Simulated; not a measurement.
# SrTiO3: energy landscapes

This session takes SrTiO3 and sets out to map the energy of atom 2 (Ti) over a plane and see what random moves of the atoms cost.

Method: DFT PBE, scalar-relativistic, plane waves, PAW.

4 further runs of the same task are left out: 1 that didn't finish, 3 set aside as unsound or not needed. Runs told in other sessions of the task aren't counted.

### Step 1. The structure to begin with

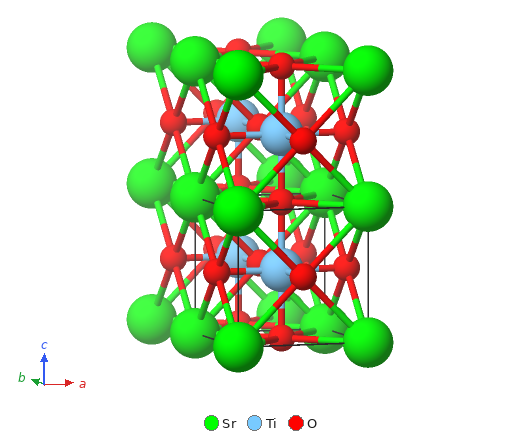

Start, viewed slightly off an axis; strontium green, titanium blue, oxygen red. 1×2×2 cells are drawn. Atoms on the faces are drawn again on the opposite ones.

As a file:

```
CELL_PARAMETERS angstrom
3.93640 0.00000 0.00000
0.00000 3.93640 0.00000
0.00000 0.00000 3.93640
ATOMIC_POSITIONS crystal
Sr 0.00000 0.00000 0.00000
Ti 0.50000 0.50000 0.50000
O 0.00000 0.50000 0.50000
O 0.50000 0.00000 0.50000
O 0.50000 0.50000 0.00000
```

This cell was relaxed beforehand with the same method: volume 12.20 Å³/atom, gap on the mesh 1.84 eV.

### Step 2. Zero of energy

Reference values: F = -7754.4875 eV; pressure 0.01 GPa; largest force 0.000 eV/Å; gap on the mesh 1.84 eV. It was computed beforehand with the settings of the runs below.

### Step 3. Setting up one atom moved over a plane

Atom 2 (Ti) is moved by p along (0.000, 1.000, 0.000) and q along (0.000, 0.000, 1.000) (Å), all else fixed; its images in the other cells move with it. Points alike by symmetry are run once.

### Step 4. Point p = -0.200, q = -0.200

File input.yaml:

```yaml
crystal:
  lattice:
    - [3.9364035682, 0.0, 0.0]
    - [0.0, 3.9364035682, 0.0]
    - [0.0, 0.0, 3.9364035682]
  atoms:
    - { symbol: Sr, position: [0.0, 0.0, 0.0] }
    - { symbol: Ti, position: [0.5, 0.4491922013, 0.4491922013] }
    - { symbol: O, position: [0.0, 0.5, 0.5] }
    - { symbol: O, position: [0.5, 0.0, 0.5] }
    - { symbol: O, position: [0.5, 0.5, 0.0] }
basis:
  ecutwfc: 420
kpoints:
  mp_grid: { grid: [8, 8, 8] }
hamiltonian:
  xc: pbe
scf:
  occupations: { method: gaussian, width: 0.05 }
output:
  forces: true
  stress: true
  eigenvalues: true
```

The run is started by

```console
$ dft run input.yaml --threads 2 --pin off --max-ram 5120MiB --backend cpu --events-out ev --progress --plain --runs-dir out
```

The program printed (excerpt; [...] marks lines left out):

```text
Warning: RAYON_NUM_THREADS=2 ignored (pool sized by the plan → 2); use --threads N
[...]
Pseudopotentials: kind: paw
Pseudopotential: Sr, paw, valence charge 10, recommended cutoff 420 eV (normal), Sr.paw
Pseudopotential: Ti, paw, valence charge 12, recommended cutoff 420 eV (normal), Ti.paw
Pseudopotential: O, paw, valence charge 6, recommended cutoff 420 eV (normal), O.paw
Functional definition: PBE
[...]
Crystal: 5 atoms, lattice volume = 60.996 Å³
Basis set: ecut = 420 eV, 1213 PW (Γ), exchange–correlation on 54×54×54 points (8 copies of the dense FFT grid, shifted against one another)
Bands: 25, of which v1, the nominal top of the filled ones, is band 20 counted from 1 (19 counted from 0)
Symmetry: 4 space group operations
[...]
SCF converged after 6 iterations
Free energy (F): -7754.281737 eV
[...]
E sigma→0 (E₀):  -7754.281737 eV
Fermi energy:    10.959369 eV
[...]
--- Forces (eV/Å), atoms counted from 1 ---
  atom   1  Sr     0.00000000    -0.61227067    -0.61227067
  atom   2  Ti     0.00000000     1.75687653     1.75687653
  atom   3  O      0.00000000    -0.16345886    -0.16345886
  atom   4  O      0.00000000    -0.83852094    -0.14259172
  atom   5  O      0.00000000    -0.14259172    -0.83852094
[...]
--- Stress (GPa, compression-positive) ---
        1.010302       0.000000      -0.000000
        0.000000       7.116050       0.836914
       -0.000000       0.836914       7.116050
  P = ⅓ Tr σ = 5.0808 GPa (50.808 kbar)
--- Band table (eV; the first three rows and the last of 105) ---
[... band rows left out ...]
[...]
```

It took 3.8 s on 2 threads of Intel Xeon 6975P-C (Granite Rapids), shared host; peak memory 0.51 GiB.

### Step 5. Point p = -0.200, q = 0.000

Edit input.yaml of step 4 so:

```diff
@@ -7,3 +7,3 @@
     - { symbol: Sr, position: [0.0, 0.0, 0.0] }
-    - { symbol: Ti, position: [0.5, 0.4491922013, 0.4491922013] }
+    - { symbol: Ti, position: [0.5, 0.4491922013, 0.5] }
     - { symbol: O, position: [0.0, 0.5, 0.5] }
```

The run is started by

```console
$ dft run input.yaml --threads 2 --pin off --max-ram 5120MiB --backend cpu --events-out ev --progress --plain --runs-dir out
```

The program printed (excerpt; [...] marks lines left out):

```text
Warning: RAYON_NUM_THREADS=2 ignored (pool sized by the plan → 2); use --threads N
[...]
[... 5 set-up lines as earlier in the session ...]
[...]
Crystal: 5 atoms, lattice volume = 60.996 Å³
[...]
  atom   2  Ti    -0.00000000     1.61572943     0.00000000
  atom   3  O      0.00000000    -0.16212059     0.00000000
  atom   4  O     -0.00000000    -0.71471703     0.00000000
  atom   5  O      0.00000000    -0.16212059     0.00000000
[...]
--- Stress (GPa, compression-positive) ---
        0.540770      -0.000000       0.000000
       -0.000000       6.799124       0.000000
        0.000000       0.000000       0.540770
  P = ⅓ Tr σ = 2.6269 GPa (26.269 kbar)
--- Band table (eV; the first three rows and the last of 75) ---
[... band rows left out ...]
[...]
```

It took 2.7 s on 2 threads of Intel Xeon 6975P-C (Granite Rapids), shared host; peak memory 0.47 GiB.

### Step 6. Variant: hubbard.sites [{species: Ti, l: d, u_eff: 4.0}], hubbard.double_counting fll, dispersion d4

Edit input.yaml of step 5 so:

```diff
@@ -17,2 +17,4 @@
   xc: pbe
+  hubbard: { sites: [{ species: Ti, l: d, u_eff: 4.0 }], double_counting: fll }
+  dispersion: d4
 scf:
@@ -21,3 +23,3 @@
   forces: true
+  eigenvalues: true
   stress: true
-  eigenvalues: true
```

The run is started by

```console
$ dft run input.yaml --threads 2 --pin off --max-ram 5120MiB --backend cpu --events-out ev --progress --plain --runs-dir out
```

The program printed:

```text
Warning: RAYON_NUM_THREADS=2 ignored (pool sized by the plan → 2); use --threads N
Sr: projections on atomic orbitals take those of the free atom [Ar 3d10] 4s2 4p6 5s2, of charge +0.00 (hamiltonian.pseudopotentials.projection_atoms); the dataset's partial waves leave at most 2.8e-6 of an orbital's norm unspanned inside its sphere
Ti: projections on atomic orbitals take those of the free atom [Ne] 3s2 3p6 3d2 4s2, of charge +0.00 (hamiltonian.pseudopotentials.projection_atoms); the dataset's partial waves leave at most 4.1e-7 of an orbital's norm unspanned inside its sphere
O: projections on atomic orbitals take those of the free atom [He] 2s2 2p4, of charge +0.00 (hamiltonian.pseudopotentials.projection_atoms); the dataset's partial waves leave at most 1.9e-8 of an orbital's norm unspanned inside its sphere
Engine: dft, x86_64-unknown-linux-gnu
[... 5 set-up lines as earlier in the session ...]
  parameter kappa = 0.804
  parameter beta = 0.06672455060314922
  exchange = pbe_x(kappa = kappa, mu = beta*pi^2/3)
  correlation = pbe_c(beta = beta)
Crystal: 5 atoms, lattice volume = 60.996 Å³
Basis set: ecut = 420 eV, 1213 PW (Γ), exchange–correlation on 54×54×54 points (8 copies of the dense FFT grid, shifted against one another)
Bands: 25, of which v1, the nominal top of the filled ones, is band 20 counted from 1 (19 counted from 0)
Symmetry: 8 space group operations
Space group: P4mm (ITA 99), of the structure as read, at distance tolerance 3.9e-5 Å
k-points: 75 of 512 (time reversal used)
Non-local potential: Sr, projectors of the file, l = 0: 3, l = 1: 2, l = 2: 2
Non-local potential: Ti, projectors of the file, l = 0: 3, l = 1: 2, l = 2: 3, l = 3: 1
Non-local potential: O, projectors of the file, l = 0: 2, l = 1: 2, l = 2: 1
PAW form: soft (Blöchl's): semilocal exchange-correlation on the pseudo side does not see the compensation charge
PAW one-centre angular grid: Sr, 110 points (default); XC on 64 Gauss nodes
PAW one-centre angular grid: Ti, 590 points (default); XC on 64 Gauss nodes
PAW one-centre angular grid: O, 110 points (default); XC on 64 Gauss nodes
Initial density: superposition of atomic densities (chi_scale 0.1, normalization cell, long waves kept (reshape's long-wave potential 0.00 eV rms))
Initial wavefunctions: pseudopotential atomic-orbital guess
Functional: x = pbe(κ = 0.804, μ = 0.2195149727645171), c = pbe(β = 0.06672455060314922)
SCF iter   1: F=—  HF=-7752.240671 eV  |F-HF|=—  |Δ(HF+E_count)|=         —  Δρ=5.97e-2  dr2=2.47e0  ethr=3.10e-3  ⟨swp⟩=7.5  Hψ=10219  notcnv=0
preconditioner: auto → Resta (q_TF=auto, 2.543 Å⁻¹)  ε∞=4.8  [insulator: Δε(μ)=3.159 eV  Ē_g=13.398 eV  σ=0.050 eV  W_gap=1.00  n_scr=18 (ndim 8)  ℏωp=26.0 eV  f_vac=0.000  D(μ)=0.00/eV (n_scr^D=0)  ε∞_Penn≈4.8]
SCF iter   2: F=—  HF=-7751.861280 eV  |F-HF|=—  |Δ(HF+E_count)|=   3.79e-1  Δρ=3.44e-2  dr2=5.43e-1  ethr=3.10e-3  ⟨swp⟩=3.3  Hψ=4298  notcnv=0  defer=75
SCF iter   3: F=—  HF=-7751.816977 eV  |F-HF|=—  |Δ(HF+E_count)|=   4.43e-2  Δρ=1.58e-2  dr2=1.64e-1  ethr=1.36e-3  ⟨swp⟩=2.4  Hψ=2985  notcnv=0  defer=75
SCF iter   4: F=—  HF=-7751.821549 eV  |F-HF|=—  |Δ(HF+E_count)|=   4.57e-3  Δρ=5.28e-3  dr2=1.12e-2  ethr=4.09e-4  ⟨swp⟩=2.5  Hψ=3337  notcnv=0  defer=75
SCF iter   5: F=—  HF=-7751.825754 eV  |F-HF|=—  |Δ(HF+E_count)|=   4.20e-3  Δρ=1.48e-3  dr2=1.03e-3  ethr=2.79e-5  ⟨swp⟩=2.0  Hψ=3007  notcnv=0  defer=75
SCF iter   6: F=—  HF=-7751.826194 eV  |F-HF|=—  |Δ(HF+E_count)|=   4.40e-4  Δρ=8.21e-4  dr2=3.53e-4  ethr=2.58e-6  ⟨swp⟩=2.0  Hψ=2895  notcnv=0  defer=75
SCF iter   7: F=—  HF=-7751.826159 eV  |F-HF|=—  |Δ(HF+E_count)|=   3.53e-5  Δρ=1.88e-4  dr2=1.55e-5  ethr=8.84e-7  ⟨swp⟩=2.0  Hψ=2721  notcnv=0  defer=75
SCF iter   8: F=—  HF=-7751.826179 eV  |F-HF|=—  |Δ(HF+E_count)|=   1.96e-5  Δρ=5.13e-5  dr2=2.19e-6  ethr=3.88e-8  ⟨swp⟩=2.0  Hψ=2994  notcnv=0  defer=75
SCF iter   9: F=—  HF=-7751.826179 eV  |F-HF|=—  |Δ(HF+E_count)|=   7.79e-7  Δρ=1.31e-5  dr2=1.14e-7  ethr=5.48e-9  ⟨swp⟩=2.5  Hψ=3196  notcnv=0  defer=75
SCF iter  10: F=-7751.826179 eV  HF=-7751.826179 eV  |F-HF|=6.95e-9  |Δ(HF+E_count)|=   1.97e-8  Δρ=4.35e-6  dr2=1.22e-8  ethr=2.50e-10  ⟨swp⟩=11.0  Hψ=8240  notcnv=0
SCF 1 converged in 10 iterations: F = -7751.826179 eV  dr2 = 1.22e-8
SCF converged after 10 iterations
Free energy (F): -7751.826179 eV
Harris-Foulkes:  -7751.826179 eV  (|F-HF|=6.95e-9)
Internal energy: -7751.826179 eV  (E = F + TS)
E sigma→0 (E₀):  -7751.826179 eV
Fermi energy:    11.159844 eV
--- Per-component energies (eV) ---
  E_band       = -219.471512
  E_kinetic    = 1047.562454
  E_local      = -2424.772513  (includes V_loc(G=0)·N_el)
  E_nonlocal   = 347.008310
  E_hartree    = 847.103386
  E_xc         = -496.562988
  E_vxc        = -572.317337  (∫ρ·V_xc dr)
  E_hubbard    = 3.417892  (on-site DFT+U / exact-exchange correction)
  E_vhub       = 2.349749  (the Hubbard potential's part of the band-sum identity)
  E_paw        = -4213.225747  (= ΣΔE_a)
  E_vpaw       = -313.517713  (= ΣTr[D̂ρ^β])
  E_aug_tail   = 0.007457  (compensation charges beyond the density's cutoff)
  E_ewald      = -2861.409974
  E_disp       = -0.954457  (pairwise vdW)
  E_smearing   = -0.000000  (= −TS)
  E_closure    = -0.000000  (closes the sum)
  Σ components = -7751.826179   (vs F -7751.826179, Δ=0.00e0)
--- Forces (eV/Å), atoms counted from 1 ---
  atom   1  Sr    -0.00000000    -0.62219850     0.00000000
  atom   2  Ti    -0.00000000     2.00404886     0.00000000
  atom   3  O      0.00000000    -0.19699979     0.00000000
  atom   4  O     -0.00000000    -0.98784052     0.00000000
  atom   5  O      0.00000000    -0.19699979     0.00000000
  max |Σ_I F_I| component: 1.03e-5 eV/Å
--- Stress (GPa, compression-positive) ---
       -0.589574       0.000000       0.000000
       -0.000000       5.641994       0.000000
        0.000000       0.000000      -0.589574
  P = ⅓ Tr σ = 1.4876 GPa (14.876 kbar)
--- Band table (eV; the first three rows and the last of 75) ---
  k-point 0: bands = ["-47.4866", "-23.8089", "-23.6818", "-23.6818", "-23.0604", "-7.5775", "-6.5637", "-6.3404", "-5.0658", "-5.0658", "-5.0277", "6.9277", "6.9277", "6.9906", "8.2984", "8.2984", "8.6847", "9.0250", "9.2892", "9.2892", "12.3698", "12.8284", "12.8284", "14.0927", "14.3896"]
  k-point 1: bands = ["-47.4864", "-23.8083", "-23.6922", "-23.6815", "-23.0550", "-7.5937", "-6.5496", "-6.3644", "-5.0585", "-5.0207", "-4.9610", "6.7410", "6.9195", "6.9950", "8.0490", "8.2305", "8.5987", "8.8696", "9.1294", "9.1627", "12.6308", "12.8350", "12.8551", "14.2878", "14.6875"]
  k-point 2: bands = ["-47.4858", "-23.8070", "-23.7167", "-23.6806", "-23.0423", "-7.6588", "-6.5095", "-6.3588", "-5.0409", "-5.0038", "-4.7476", "6.3038", "6.8942", "7.0028", "7.5814", "8.0663", "8.3168", "8.4551", "8.8332", "8.9501", "12.8923", "13.1948", "13.2144", "14.3488", "15.3417"]
  k-point 74: bands = ["-47.4834", "-23.8586", "-23.7310", "-23.7310", "-23.0069", "-6.5020", "-6.1835", "-6.1835", "-5.2938", "-5.2938", "-5.2501", "5.1152", "5.8033", "6.0222", "6.2351", "6.2351", "6.4932", "9.6912", "9.6912", "9.9499", "14.4100", "14.4138", "14.4138", "16.2435", "16.6797"]
Occupation matrices written to <dir>
```

Run time: 4.7 s. Hardware: 2 threads of Intel Xeon 6975P-C (Granite Rapids), shared host; peak memory 0.55 GiB.

| run | ending | energy change | pressure (GPa) | gap (eV) | force (eV/Å) | cycles | time |
| --- | --- | --- | --- | --- | --- | --- | --- |
| step 5 | converged | 0 | 2.6 | 1.89 | 1.62 | 6 | 2.7 s |
| variant | converged | +514.0 meV/atom (Hubbard term changed: no physical gain or loss) (dispersion and other settings together) | 1.5 | 2.42 | 2.00 | 10 | 4.7 s |

Changing the Hubbard U, double counting of the Hubbard term and dispersion term moves the energy by +514.0 meV/atom, and the pressure goes from 2.6 to 1.5 GPa, the gap on the mesh goes from 1.89 to 2.42 eV and the largest force goes from 1.62 to 2.00 eV/Å. The U term adds an energy of its own, so the shift says nothing about which run is better. Cost: 10 SCF cycles against 6, 4.7 s against 2.7 s.

### Step 7. p = -0.200, q = -0.100

Edit input.yaml of step 5 so:

```diff
@@ -7,3 +7,3 @@
     - { symbol: Sr, position: [0.0, 0.0, 0.0] }
-    - { symbol: Ti, position: [0.5, 0.4491922013, 0.5] }
+    - { symbol: Ti, position: [0.5, 0.4491922013, 0.4745961007] }
     - { symbol: O, position: [0.0, 0.5, 0.5] }
```

The run is started by

```console
$ dft run input.yaml --threads 2 --pin off --max-ram 5120MiB --backend cpu --events-out ev --progress --plain --runs-dir out
```

The program printed (excerpt; [...] marks lines left out):

```text
Warning: RAYON_NUM_THREADS=2 ignored (pool sized by the plan → 2); use --threads N
[...]
[... 5 set-up lines as earlier in the session ...]
[...]
Crystal: 5 atoms, lattice volume = 60.996 Å³
[...]
  atom   2  Ti     0.00000000     1.66655572     0.41608967
  atom   3  O      0.00000000    -0.16303620    -0.03487439
  atom   4  O      0.00000000    -0.75101097    -0.02952959
  atom   5  O      0.00000000    -0.16685164    -0.04861440
[...]
--- Stress (GPa, compression-positive) ---
        0.648471       0.000000       0.000000
        0.000000       6.868762       0.595279
        0.000000       0.595278       2.088076
  P = ⅓ Tr σ = 3.2018 GPa (32.018 kbar)
--- Band table (eV; the first three rows and the last of 170) ---
[... band rows left out ...]
[...]
```

Wall time 5.8 s (2 threads of Intel Xeon 6975P-C (Granite Rapids), shared host); peak memory 0.55 GiB.

(Continued in part 2 of 3.)
